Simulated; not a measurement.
# H_O (+2) in a 72-atom cell of SnO2 (P4_2/mnm), part 2 of 2

One charge state (+2) of a hydrogen on a lattice site in SnO2 (P4_2/mnm), run in a cell of 72 host atoms with 1 O taken out and 1 H put in.

Plane-wave PAW DFT, r2SCAN; relaxation and single points of a defect supercell at fixed charge in a uniform background.

So far: Set-up; Relaxation, r2SCAN.

### Step 3. Single point on the relaxed structure

Level of this step: plane-wave PAW DFT, r2SCAN; single point of a charged defect supercell on the structure relaxed with r2SCAN; PAW set soft_1.

Defect states can disperse in a cell of this size, so the energy is taken again at a 2×2×2 shifted mesh, on the relaxed structure. This run also reports how far each state near the gap is spread, and the spin density at the nuclei.

The sampling is now a 2×2×2 shifted mesh.

File qp2_M1.point/input.yaml:

```yaml
crystal:
  checkpoint: "../qp2_M1.relax.run"
  host: checkpoint
total_charge: 2
basis:
  ecutwfc: 500
  xc_grid: 2
hamiltonian:
  xc: r2scan
  pseudopotentials: { kind: paw, paw: { folder: soft_1 } }
kpoints:
  mp_grid: { grid: [2, 2, 2], shift: [0.5, 0.5, 0.5] }
magnetization:
  spin_polarized: true
  initial_magnetization: 1
  spin_locking: { lock_magnetization: hard }
scf:
  occupations: { method: fermi_dirac, width: 0.01 }
  max_iter: 100
output:
  forces: true
  eigenvalues: true
  charged_corrections:
    epsilon: [4.6, 4.6, 4.91]
    static_epsilon: [13.48, 13.48, 10.42]
    defect_position: [0.402971, 0.597029, 0.5]
  eigenstates: { localisation: true }
  populations: true
  efg: {}
checkpoint:
  read: "../qp2_M1.relax.run"
  write: "../qp2_M1.point.run"
  compress: false
  write_wavefunctions: false
  write_every: 100000
```

Launch:

```
> dft run input.yaml --threads 4 --pin off --max-ram 15073MiB --backend cpu --events-out ev --progress --plain --runs-dir out
```

Numbers of over 12 decimals in the logs are rounded to 6 here.

What it wrote:

```text
[...]
crystal.checkpoint: the structure is that of <dir>, a `relax` run, at its step 6: its result, under r2scan at a charge of 2 e; 72 atoms read, 0 with a starting moment; crystal.structure_sha256 for this input is
Sn: output.efg is read without spin–orbit coupling, which moves field gradients at and beside such atoms by some per cent and up to a factor of two; PAW files take it under magnetization.noncollinear and magnetization.spin_orbit
[...]
Crystal: 72 atoms, lattice volume = 869.415 Å³
Basis set: ecut = 500 eV, 22119 PW (Γ), exchange–correlation on 144×144×144 points (8 copies of the dense FFT grid, shifted against one another)
Bands: 381, of which v1, the nominal top of the filled ones, is band 309 counted from 1 (308 counted from 0)
Symmetry: 1 space group operations
[...]
k-points: 4 of 8 (time reversal used)
[...]
Stability of the state it starts from, as read at its close in the collinear treatment: not read, because the mixer in use, unlike msr1, does not test its closes by its own steps (another_mixer); its run was given moments
Starting moments: Σ|m| = 1 μB on 72 of 72 sites; this step starts from the density that it was given
[...]
SCF iter   8: F=-171696.341454 eV  HF=-171696.341454 eV  |F-HF|=1.51e-8  |Δ(HF+E_count)|=   1.48e-7  Δρ=1.04e-6 (↑1.04e-6 ↓9.72e-7)  dr2=2.56e-8  dr2_τ=3.64e-10  dr2_m=4.25e-10  M=1.000 μB ∫|m|=1.190 μB  ethr=1.62e-11  ⟨swp⟩=8.5  Hψ=11544  notcnv=0
SCF 1 converged in 8 iterations: F = -171696.341454 eV  dr2 = 2.56e-8
[...]
this state was not tested for a lower state beside it, because the mixer in use, unlike msr1, does not test its closes by its own steps (another_mixer; see scf.mixing.algorithm and scf.lower_state_search)
SCF converged after 8 iterations
Magnetization: 1.0000 μB (309.0000 up, 308.0000 down)
Absolute magnetization: 1.1898 μB (∫|ρ↑−ρ↓|, with the PAW one-centre terms)
[...]
Per-site moments (μB) at R_I (Å): [(-0.000741691, 0.848187), (-0.000818412, 0.848930), (0.025768, 0.848187), [... 69 left out ...]
Free energy (F): -171696.341454 eV
[...]
Internal energy: -171696.341454 eV  (E = F + TS)
E sigma→0 (E₀):  -171696.341454 eV
Entropy (-TS):   -0.000000 eV (-0.000 meV/atom)
Fermi energy:    8.637799 (↑ 10.149724, ↓ 8.539627) eV
[...]
--- Forces (eV/Å), atoms counted from 1 ---
  atom   1  Sn     0.00621823     0.00883815     0.00804039
  atom   2  Sn    -0.00218724     0.00186167     0.00040123
  [... 15 atoms left out ...]
  atom  18  O     -0.00529697    -0.00577370     0.00605461
  [... 6 atoms left out ...]
  atom  25  Sn     0.00540252    -0.00549621    -0.00024348
  [... 2 atoms left out ...]
  atom  28  H     -0.00195202     0.00179602    -0.00055253
  atom  29  O      0.01193187     0.00475134    -0.00420402
  atom  30  O      0.00122070     0.00767853    -0.00746684
  [... 4 atoms left out ...]
  atom  35  O     -0.00720878    -0.00070285     0.00772010
  atom  36  O     -0.00525203    -0.01344892     0.00457864
  [... 8 atoms left out ...]
  atom  45  O      0.00931045    -0.00947433    -0.00027481
  [... 16 atoms left out ...]
  atom  62  Sn    -0.01760317    -0.01047047    -0.00094286
  [... 5 atoms left out ...]
  atom  68  Sn     0.01051350     0.01855074     0.00231439
  [... 4 atoms left out ...]
  max |Σ_I F_I| component: 5.23e-4 eV/Å
--- PAW observables at the nuclei: V_zz in 10²¹ V/m², potentials from the cell's mean, atoms counted from 1 ---
  [... 34 lines on atoms farther from the defect left out ...]
  atom  18  O  V_zz =   -10.189254   η = 0.3026   by run symmetry: allowed
            electrostatic potential = -626.736572 V   contact ρ = 2155.649852 e/Å³   contact ρ_s (e/Å³): all electrons +0.007943, valence +0.033175
  [... 12 lines on atoms farther from the defect left out ...]
  atom  25  Sn V_zz =    -8.832757   η = 0.7849   by run symmetry: allowed
[...]
atom  28  H  V_zz =    -0.455901   η = 0.5054   by run symmetry: allowed
[...]
atom  29  O  V_zz =    -9.982364   η = 0.1983   by run symmetry: allowed
[...]
atom  30  O  V_zz =    -9.986232   η = 0.1988   by run symmetry: allowed
[...]
atom  35  O  V_zz =    -9.987205   η = 0.1988   by run symmetry: allowed
[...]
atom  36  O  V_zz =    -9.983311   η = 0.1982   by run symmetry: allowed
[...]
atom  45  O  V_zz =   -11.145739   η = 0.0684   by run symmetry: allowed
[...]
atom  62  Sn V_zz =   +11.366369   η = 0.0383   by run symmetry: allowed
[...]
atom  68  Sn V_zz =   +11.352466   η = 0.0391   by run symmetry: allowed
[...]
F Makov-Payne    = n/a  (the rows are of the electrons' constant alone; dft place-levels tells what screens the charge)
[...]
--- Band table (eV; the first three rows and the last of 8) ---
[...]
[... further k-points left out ...]
--- Löwdin populations: 72 sites ---
  site symbol       q [e]    m [muB]
     0     Sn     12.1239    -0.0041
     1     Sn     12.1210    -0.0045
  [... 15 atoms left out ...]
    17      O      6.8436     0.0153
  [... 6 atoms left out ...]
    24     Sn     12.1853    -0.0022
  [... 2 atoms left out ...]
    27      H      1.2757     0.0011
    28      O      6.8402     0.0131
    29      O      6.8403     0.0128
  [... 4 atoms left out ...]
    34      O      6.8403     0.0128
    35      O      6.8402     0.0131
  [... 8 atoms left out ...]
    44      O      6.8354     0.0099
  [... 16 atoms left out ...]
    61     Sn     12.1877    -0.0024
  [... 5 atoms left out ...]
    67     Sn     12.1878    -0.0024
  [... 4 atoms left out ...]
  spilling = 0.004897 (of n_electrons = 617.000000)
```

Elapsed: 5.3 min, on 4 threads of Arm Neoverse V2, shared host; peak memory 7.9 GiB; 20 min of CPU time.

Under r2SCAN at a 2×2×2 shifted mesh the largest force component on this structure is 0.02 eV/Å.

States next to the filling edge at the first k-point, on the run's own zero (eigenstates.tsv). The participation number counts the atoms that a state is spread over, of 72; bands count from 0.

```csv
spin,band,energy (eV),occupation,participation,largest share on,share
down,302,8.211,1.00,29.8,O34,0.06
down,303,8.262,1.00,33.7,O10,0.06
down,304,8.290,1.00,32.4,O9,0.06
down,305,8.352,1.00,29.2,O5,0.07
down,306,8.358,1.00,30.7,O41,0.07
down,307,8.378,1.00,36.5,O15,0.05
down,308,8.689,0.00,45.0,O3,0.03
down,309,11.813,0.00,68.8,Sn1,0.02
down,310,12.526,0.00,20.8,Sn25,0.15
down,311,12.799,0.00,18.1,Sn62,0.12
down,312,13.466,0.00,63.3,Sn62,0.03
up,303,8.179,1.00,35.6,O10,0.05
up,304,8.199,1.00,34.7,O9,0.05
up,305,8.257,1.00,31.1,O3,0.06
up,306,8.266,1.00,35.5,O16,0.05
up,307,8.284,1.00,35.0,O15,0.05
up,308,8.587,1.00,45.9,O3,0.03
up,309,11.795,0.00,68.8,Sn1,0.02
up,310,12.513,0.00,21.0,Sn25,0.15
up,311,12.787,0.00,18.2,Sn62,0.12
up,312,13.447,0.00,63.1,Sn62,0.03
up,313,13.653,0.00,63.1,Sn2,0.03
```

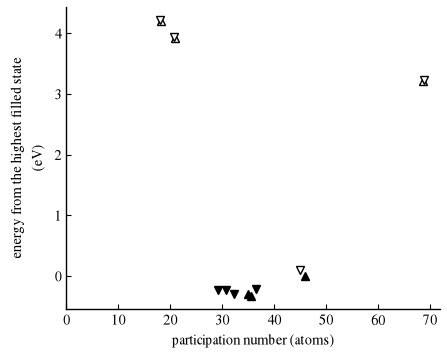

States next to the filling edge at the first k-point: energy against spread. Filled marks are occupied, open marks empty; triangles up and down are the spins.

Under r2SCAN at the first k-point of a 2×2×2 shifted mesh, the highest filled state is spin up, spread over 46 of 72 atoms, and the lowest empty one, 0.10 eV above it, is spin down, spread over 45 of 72 atoms.

Löwdin populations of the atoms near the centre, and their excess over far atoms of the same element, which can also hold differences between inequivalent host sites (the log counts sites from 0):

```csv
atom,distance from the centre (Å),electrons,excess
H28,0.02,1.276,-
Sn68,2.13,12.188,0.066
Sn62,2.14,12.188,0.066
Sn25,2.15,12.185,0.064
O45,2.58,6.835,-0.006
O35,2.86,6.840,-0.001
O36,2.86,6.840,-0.001
O30,2.86,6.840,-0.001
```

The atoms' spheres hold 0.98 of the 1 μB, none over 0.03 μB.

Isotropic hyperfine couplings from the contact spin densities (Fermi contact term with core polarisation, no dipolar part), the largest:

```csv
atom,isotope,distance from the centre (Å),contact spin density (e/Å³),A (MHz)
Sn2,119Sn,7.22,-0.218,54.1
Sn38,119Sn,6.21,-0.216,53.7
Sn20,119Sn,6.21,-0.216,53.7
Sn49,119Sn,5.68,-0.211,52.4
Sn37,119Sn,5.68,-0.211,52.4
Sn67,119Sn,4.82,-0.202,50.3
Sn1,119Sn,4.83,-0.202,50.3
Sn13,119Sn,4.82,-0.202,50.1
Sn55,119Sn,4.82,-0.202,50.1
Sn50,119Sn,4.26,-0.200,49.7
```

### Step 4. Outcome

| Property | Result |
| --- | --- |
| charge | +2 |
| total moment | 1.00 μB, locked in the input |
| energy gained in the first finished relaxation of this state as set up | 1.90 eV, from the randomly displaced start |
| largest displacement from the ideal sites | 0.09 Å |
| neighbours of H28 | Sn 2.12, Sn 2.12, Sn 2.17, O 2.55, O 2.87, O 2.87, O 2.87, O 2.87, O 2.88, O 2.88, O 2.88, O 2.88 Å |
| move of H28 off its site | 0.02 Å |
| highest filled state at the first k-point | spin up, spread over 46 of 72 atoms |
| lowest empty state at the first k-point | 0.10 eV above it, spin down, spread over 45 of 72 atoms |

**Reading.** At charge +2 the cell relaxes by 1.90 eV from its start (a figure that depends in part on that start) in its first finished relaxation; after the last one (r2SCAN) atoms stand up to 0.09 Å from the ideal sites; at the first k-point the highest filled state is spread over 46 of 72 atoms and the lowest empty one lies 0.10 eV above it. The energy fell by 1.904 eV from the randomly displaced start; against the sites as typed, Sn25 ends farthest off, by 0.09 Å, once the mean shift is taken out. Under r2SCAN the spin or a carrier reads as spread out; as far as it is, those hyperfine couplings shrink as the cell grows and aren't those of a centre alone. Limits: r2SCAN makes the gap too small and tends to spread out bound carriers; spin–orbit coupling, which can matter with heavy atoms, is left out.

[Logs are printed without paths, hosts, clocks, repeated set-up lines and the standing remarks that a program may print on its own settings, such as how far it seeks lower states.]

[Hosts, paths, dates, database ids (printed as entryN), source tags and the programs' standing remarks are cut or masked in the printed files.]

[A defect's name tells the site on which it was built; relaxed atoms can leave that site.]

[For some hosts the program warned that the k-mesh of the response run may be too coarse for force constants and the static dielectric constant; such warnings are not shown here.]
